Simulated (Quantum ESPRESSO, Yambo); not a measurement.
# LiTaO3 (R3c): Bethe-Salpeter spectra with Yambo, part 3 of 3

Wanted: excitons and ε₂ of LiTaO3 (R3c), with cost.

Quantum ESPRESSO 7.5 and Yambo 5.3.0; LDA and many-body steps on it, plane waves. Known limits of the many-body steps: not at the basis limit; no spin-orbit coupling; bindings not settled in the k mesh.

So far. Step 9 (Finite momentum (q 3)): The lowest state lies at 5.347 eV.

**11. Solver that the build lacks**

Level of this step: Bethe-Salpeter equation on LDA with a scissors shift, plane waves, norm-conserving pseudopotentials (Yambo).

bse9.in

```
optics
bss
bse
em1s
dipoles
rim_cut
RandQpts= 1000000
RandGvec= 1 RL
Chimod= "HARTREE"
BSKmod= "SEX"
BSEmod= "resonant"
BSSmod= "s"
BSENGexx= 30 Ry
BSENGBlk= 6 Ry
% BSEQptR
 1 | 1 |
%
% BSEBands
 31 | 39 |
%
% BEnRange
 0 | 9 | eV
%
% BDmRange
 0.1 | 0.1 | eV
%
BEnSteps= 181
% BLongDir
 1 | 0 | 0 |
%
% BndsRnXs
 1 | 106 |
%
NGsBlkXs= 6 Ry
% LongDrXs
 1 | 1 | 1 |
%
% KfnQP_E
 1.94 | 1.0 | 1.0 |
%
WRbsWF
```

On the command line:

```bash
$ OMP_NUM_THREADS=2 mpirun -n 2 yambo -F bse9.in -J bse9,bse3_W -C bse9 > bse9.log
```

The program printed:

```text
 Yambo, version 5.3.0

 [02] CORE Variables Setup
 =========================

  [... cell, symmetries and grids as in the set-up ...]

  [02.05] Energies & Occupations
  ==============================

  [X] === General ===
  [X] Electronic Temperature                        :  0.000000  0.000000 [eV K]
  [X] Bosonic    Temperature                        :  0.000000  0.000000 [eV K]
  [X] Finite Temperature mode                       : no
  [X] El. density                                   :  0.64338E+24 [cm-3]
  [X] Fermi Level                                   :  7.176938 [eV]

  [X] === Gaps and Widths ===
  [X] Conduction Band Min                           :  3.816912 [eV]
  [X] Valence Band Max                              :  0.000000 [eV]
  [X] Filled Bands                                  :   34
  [X] Empty Bands                                   :   35  189
  [X] Direct Gap                                    :  3.816912 [eV]
  [X] Direct Gap localized at k                     :  1
  [X] Indirect Gap                                  :  3.816912 [eV]
  [X] Indirect Gap between kpts                     :  1  1
  [X] Last valence band width                       :  0.296142 [eV]
  [X] 1st conduction band width                     :  1.376699 [eV]

 [03] Transferred momenta grid and indexing
 ==========================================

 IBZ Q-points                                      :  14
 BZ  Q-points                                      :   64

 K/Q-points units:
 rlu = crystal or reduced units; cc = cartesian coordinates; iku = interal k-units

 Q [ 1]         [rlu]:  0.000000  0.000000  0.000000
 Q [ 2]         [rlu]: -0.10058E-16 -0.10058E-16  0.25000
 Q [ 3]         [rlu]:  0.20117E-16  0.20117E-16 -0.50000
[...]
[K+QP] Fermi Level                                :  0.000000 [eV]

  [K+QP] === Gaps and Widths ===
  [K+QP] Conduction Band Min                        :  5.756912 [eV]
  [K+QP] Valence Band Max                           :  0.000000 [eV]
  [K+QP] Filled Bands                               :   34
  [K+QP] Empty Bands                                :   35  189
  [K+QP] Direct Gap                                 :  5.756912 [eV]
  [K+QP] Direct Gap localized at k                  :  1
  [K+QP] Indirect Gap                               :  5.756912 [eV]
  [K+QP] Indirect Gap between kpts                  :  1  1
  [K+QP] Last valence band width                    :  0.296142 [eV]
  [K+QP] 1st conduction band width                  :  1.376699 [eV]

  [coarse-grid] Minimum Bare Gap        [ev]:  3.816912
  [coarse-grid] Minimum Gap Correction  [ev]:  1.940000

  Eqp @ K [ 1]
  -66.82710 -66.82254 -41.43875 -41.43551 -33.49479 -33.49479 -33.45924 -33.38299
  -33.38299 -33.32740 -17.04632 -16.10386 -16.10386 -15.10115 -14.94341 -14.94341
  -4.770568 -4.676648 -4.676648 -4.336328 -4.336328 -4.050611 -2.321227 -2.321227
[...]
Eqp @ K [ 2]
[...]
Eqp @ K [ 3]
[...]
Eqp @ K [ 8]
[...]
Eqp @ K [ 9]
[...]
[... 37 further rows ...]
   18.72777  19.30718  19.84626  20.63315  20.90299  21.50952  22.25285  22.63390
   22.96552  23.60789  23.88731  24.80136  25.66898  26.25897  26.97690  27.95228

 [06] Dipoles
 ============

  [06.01] Setup: observables and procedures
  =========================================

  [WARNING] [r,Vnl^pseudo] included in position and velocity dipoles.

  [WARNING] In case H contains other non local terms, these are neglected

 [07] Static Dielectric Matrix
 =============================

    [08.01.05.02] Main kernel loop
    ==============================

    [08.01.05.03] Wave-Function Phases
    ==================================

    [BSE] WF phases found       :  82.80423 [o/o]

   [08.01.06] BSE solver(s) @q1
   ============================

 [11] Game Over & Game summary
```

The run ended normally, though the input holds a fault or crude settings.

The fault put into this input: solver that the build lacks.

**12. Empty states on the mesh, 6×6×6 mesh, 73 bands**

This step: Quantum ESPRESSO 7.5; DFT, LDA, plane waves, norm-conserving pseudopotentials.

pw.in

```
&control
  calculation = 'nscf'
  prefix = 'x'
  outdir = 'o'
  pseudo_dir = 'pseudo'
/
&system
  ibrav = 0
  nat = 10
  ntyp = 3
  ecutwfc = 72.0
  nbnd = 73
  force_symmorphic = .true.
/
&electrons
  conv_thr = 1e-9
  electron_maxstep = 80
  diago_full_acc = .true.
  diago_thr_init = 5e-6
/
ATOMIC_SPECIES
  Li 6.94 Li.upf
  Ta 180.95 Ta.upf
  O 15.999 O.upf
CELL_PARAMETERS angstrom
  2.5770000000 1.4878316437 4.5943333333
  -2.5770000000 1.4878316437 4.5943333333
  -0.0000000000 -2.9756632874 4.5943333333
ATOMIC_POSITIONS crystal
  Li 0.2808000000 0.2808000000 0.2808000000
  Li 0.7808000000 0.7808000000 0.7808000000
  Ta 0.0009000000 0.0009000000 0.0009000000
  Ta 0.5009000000 0.5009000000 0.5009000000
  O 0.1192700000 0.3637000000 0.7264300000
  O 0.7264300000 0.1192700000 0.3637000000
  O 0.3637000000 0.7264300000 0.1192700000
  O 0.2264300000 0.8637000000 0.6192700000
  O 0.8637000000 0.6192700000 0.2264300000
  O 0.6192700000 0.2264300000 0.8637000000
K_POINTS automatic
  6 6 6 0 0 0
```

On the command line:

```bash
$ OMP_NUM_THREADS=1 mpirun -n 4 pw.x -nk 4 -in pw.in > pw.out
```

The program printed:

```text
[banner, memory and clock lines left out]
Program PWSCF v.7.5 starts

     Atomic positions and unit cell read from directory:
     o/x.save/

     Message from routine setup:
     using ibrav=0 with symmetry is DISCOURAGED, use correct ibrav instead

     G-vector sticks info

     bravais-lattice index     =            0
     lattice parameter (alat)  =      10.3440  a.u.
     unit-cell volume          =     713.2447 (a.u.)^3
     number of atoms/cell      =           10
     number of atomic types    =            3
     number of electrons       =        68.00
[...]
2.4064   2.5003   2.5003   2.8406   2.8406   3.1263   4.8557   4.8557
[...]
32.6397

          k = 0.0000-0.2044 0.0662 (  7339 PWs)   bands (ev):

[...]
33.0669

          k = 0.0000-0.4088 0.1324 (  7343 PWs)   bands (ev):

[...]
23.9799  24.3491  25.1444  25.5463  25.8336  26.3943  27.4920  27.5886
    28.2479  29.0505  30.1913  30.2784  31.9086  31.9696  32.3910  32.5539
    33.7234

          k = 0.0000 0.6132-0.1986 (  7372 PWs)   bands (ev):

     [... further k-points ...]

     highest occupied, lowest unoccupied level (ev):     7.1978   10.9939

     XML data file, pseudopotentials, collected wavefunctions
```

The job ended after 41 s (4 MPI ranks; peak memory 0.49 GiB; 2.7 min of CPU time).

This step gave:

```
gap                                                           : 3.796 eV
k of the valence top                                          : 0.1667, 0.1667, 0.1667
k of the conduction bottom                                    : 0, 0, 0
least direct gap                                              : 3.817 eV
k points computed                                             : 40
lowest point of the top converged band, above the valence top : 25.44 eV
```

On this mesh the gap is 3.796 eV.

**13. Conversion and set-up**

This step: Yambo 5.3.0; conversion and set-up on LDA, plane waves, norm-conserving pseudopotentials.

On the command line:

```bash
$ (cd o/x.save; p2y > p2y.log; mv SAVE ../..); yambo > setup.log
```

The program printed:

```text
 Yambo, version 5.3.0

 [02] CORE Variables Setup
 =========================

  [02.01] Unit cells
  ==================

  Cell kind             :  Unknown
  Atoms in the cell     :  Li  Ta  O
  number of Li atoms    :  2
  number of Ta atoms    :  2
  number of O  atoms    :   6

  List of atomic masses
  Mass of Li    :  6.940000
  Mass of Ta    :  180.9500
  Mass of O     :  15.99900

  List of atomic coordinates    : [cc]
  Li1       : -0.12442E-16  0.13452E-15   7.3137      order 1
  Li2       :  0.25789E-15 -0.17763E-15   20.337      order 2
[...]
Q [ 1]         [rlu]:  0.000000  0.000000  0.000000
 Q [ 2]         [rlu]: -0.18607E-16 -0.18607E-16  0.16667
 Q [ 3]         [rlu]: -0.75566E-16 -0.75566E-16  0.33333
[...]
Q [ 8]         [rlu]:  0.36774E-16  0.16667     -0.33333
 Q [ 9]         [rlu]:  0.43931E-16  0.16667     -0.16667
 Q [10]         [rlu]:  0.11330E-15  0.33333      0.33333
     [... 28 further rows ...]
 Q [39]         [rlu]: -0.333333 -0.166667  0.166667
 Q [40]         [rlu]: -0.500000 -0.166667 -0.666667

  [03.01] X indexes
  =================

   [03.01.01] Sigma indexes
   ========================

 [06] Game Over & Game summary
```

**14. k mesh (6×6×6)**

This step: Bethe-Salpeter equation on LDA with a scissors shift, plane waves, norm-conserving pseudopotentials.

bse11.in

```
optics
bss
bse
em1s
dipoles
rim_cut
RandQpts= 1000000
RandGvec= 1 RL
Chimod= "HARTREE"
BSKmod= "SEX"
BSEmod= "resonant"
BSSmod= "h"
BSENGexx= 30 Ry
BSENGBlk= 4 Ry
% BSEQptR
 1 | 1 |
%
% BSEBands
 28 | 40 |
%
% BEnRange
 0 | 9 | eV
%
% BDmRange
 0.1 | 0.1 | eV
%
BEnSteps= 181
% BLongDir
 1 | 0 | 0 |
%
% BndsRnXs
 1 | 73 |
%
NGsBlkXs= 4 Ry
% LongDrXs
 1 | 1 | 1 |
%
% KfnQP_E
 1.94 | 1.0 | 1.0 |
%
BSHayTrs= -0.02
```

On the command line:

```bash
$ OMP_NUM_THREADS=2 mpirun -n 2 yambo -F bse11.in -J bse11 -C bse11 > bse11.log
```

The program printed:

```text
 Yambo, version 5.3.0

 [02] CORE Variables Setup
 =========================

  [... cell, symmetries and grids as in the set-up ...]

  [02.05] Energies & Occupations
  ==============================

  [X] === General ===
  [X] Electronic Temperature                        :  0.000000  0.000000 [eV K]
  [X] Bosonic    Temperature                        :  0.000000  0.000000 [eV K]
  [X] Finite Temperature mode                       : no
  [X] El. density                                   :  0.64338E+24 [cm-3]
[...]
[BSE] WF phases found       :  91.95513 [o/o]

   [08.01.06] BSE solver(s) @q1
   ============================

   [08.01.07] Haydock Solver in the optics basis @q1 using the hermitian scheme
   ============================================================================

   Accuracy (requested)      : -0.020000 [o/o]

   [WARNING] [EPS_extend] Possible inaccuracy in the EPS prolungation

   [WARNING] [EPS_extend] Possible inaccuracy in the EPS prolungation

   [WARNING] [EPS_extend] Possible inaccuracy in the EPS prolungation

   [WARNING] [EPS_extend] Possible inaccuracy in the EPS prolungation
   Iterations                :   45

 [11] Game Over & Game summary
```

Numbers from this step:

| Property | Result |
| --- | --- |
| transitions in the window | 9072 |
| direct gap of the transition levels | 5.757 eV |

The ε₂ has structure finer than the step of the table below, so its rows give means over 0.5 eV, whole bins alone (the curve runs from 0 to 9 eV). Peaks (eV: height): BSE 5.70: 11.4; no electron-hole interaction 6.85: 8.06.

Field along x; broadening 0.1 eV; transition window only. Limits: finite bands, cutoff and mesh; no spin-orbit coupling; exciton not shown settled in the k mesh. Table of ε₂ by photon energy; means over each step:

```csv
photon energy (eV),BSE,no electron-hole interaction
0.5,0.0155,0.0122
1.0,0.0186,0.0143
1.5,0.0228,0.0170
2.0,0.0286,0.0205
2.5,0.0371,0.0252
3.0,0.0502,0.0319
3.5,0.0725,0.0417
4.0,0.116,0.0572
4.5,0.224,0.0842
5.0,0.771,0.140
5.5,7.02,0.324
6.0,6.91,1.93
6.5,5.12,5.94
7.0,3.83,7.74
7.5,2.59,7.12
8.0,1.57,5.83
8.5,1.16,3.19
```

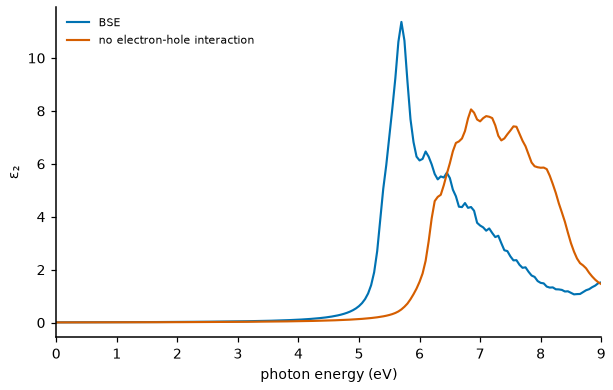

ε₂, plotted against photon energy.

The window of bands is narrower than in the first exciton run, so this row is not like for like with it.

The program warns that the window of bands cuts a degenerate level, which breaks the symmetry of states and spectrum.

**15. The runs together**

```csv
run,mesh,transitions,broadening (eV),direct gap (eV),lowest state (eV),binding (eV),mesh cell's term (eV),tallest peak (eV),height
excitons,4×4×4,6336,0.1,5.757,5.207,0.550,0.434,5.60,10.9
triplet (no exchange term),4×4×4,3456,0.1,5.757,5.125,0.631,0.434,-,-
beyond Tamm-Dancoff,4×4×4,2304,0.1,5.757,5.224,0.533,0.434,5.80,9.39
finite momentum (q 2),4×4×4,3072,0.1,-,5.250,-,-,6.15,6.52
finite momentum (q 3),4×4×4,3072,0.1,-,5.347,-,-,8.05,3.49
RPA with local fields (no direct term),4×4×4,6336,0.1,5.757,-,-,-,7.90,7.44
k mesh (6×6×6),6×6×6,9072,0.1,5.757,-,-,-,5.70,11.4
```

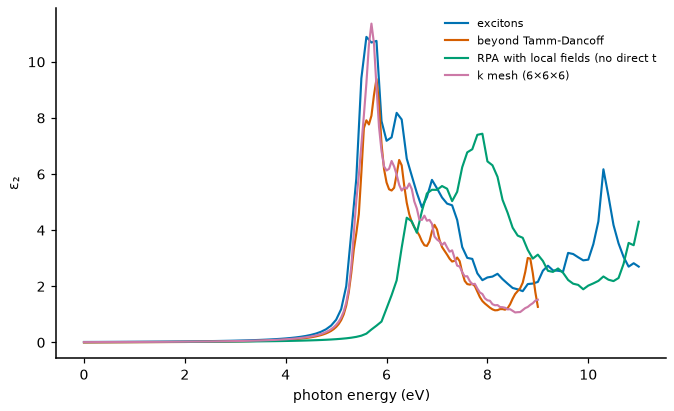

The spectra of the runs.

**16. What came out**

```json
{"excitons": "lowest state 5.207 eV (not settled in the k mesh)", "triplet (no exchange term)": "lowest state 5.125 eV (not settled in the k mesh)", "beyond Tamm-Dancoff": "lowest state 5.224 eV (not settled in the k mesh)", "finite momentum (q 2)": "lowest state 5.250 eV (not settled in the k mesh)", "finite momentum (q 3)": "lowest state 5.347 eV (not settled in the k mesh)", "RPA with local fields (no direct term)": "tallest peak 7.9 eV", "k mesh (6×6×6)": "tallest peak 5.7 eV"}
```

In words: On the 4×4×4 mesh the lowest exciton lies at 5.207 eV, 0.550 eV below the direct gap; one cell of the mesh carries a screened Coulomb term of 0.43 eV by a cubic estimate, rough for this lattice, so this binding is not shown settled. That state is dark or weak; the first strong one lies at 5.253 eV. Bindings below are those of the lowest state. Triplet (no exchange term), against «excitons (4×4×4)»: the lowest state moves by −0.082 eV (keys changed: BSEBands, BSENGexx, BEnRange, BEnSteps and the band window). Triplets are dark. Beyond Tamm-Dancoff, against «excitons (4×4×4)»: the lowest state moves by +0.017 eV (keys changed: BSEBands, BSEmod, BEnRange, BEnSteps and the band window). Finite momentum (q 2), against «excitons (4×4×4)»: the lowest state moves by +0.043 eV (keys changed: BSEBands, BSEQptR, BEnRange, BEnSteps and the band window). Finite momentum (q 3), against «excitons (4×4×4)»: the lowest state moves by +0.140 eV (keys changed: BSEBands, BSEQptR, BEnRange, BEnSteps and the band window). RPA with local fields (no direct term), against «excitons (4×4×4)»: the tallest peak goes from 5.60 eV to 7.90 eV (keys changed: BSKmod, BSSmod and BSHayTrs). k mesh (6×6×6), against «excitons (4×4×4)»: the tallest peak goes from 5.60 eV to 5.70 eV (keys changed: BndsRnXs, NGsBlkXs, BSEBands, BSENGBlk, BSSmod, BEnRange, BEnSteps, BSHayTrs, the mesh and the band window). Lines within a few meV of each other can be one level split by numerical noise, or distinct levels. Screening is static and electronic alone, and only transitions inside the band window count. The many-body steps are scalar-relativistic: spin-orbit coupling is not in them.

[Paths, hosts, dates, memory and timing lines, banners, echoed tables and standing remarks are left out of the program output.]

[Logs are printed without paths, hosts, clocks, repeated set-up lines and the standing remarks that a program may print on its own settings, such as how far it seeks lower states.]

[Runs of the session that timed out or met a known fault of the program may be left out.]

[Hosts, paths, dates, database ids (printed as entryN), source tags and the programs' standing remarks are cut or masked in the printed files.]
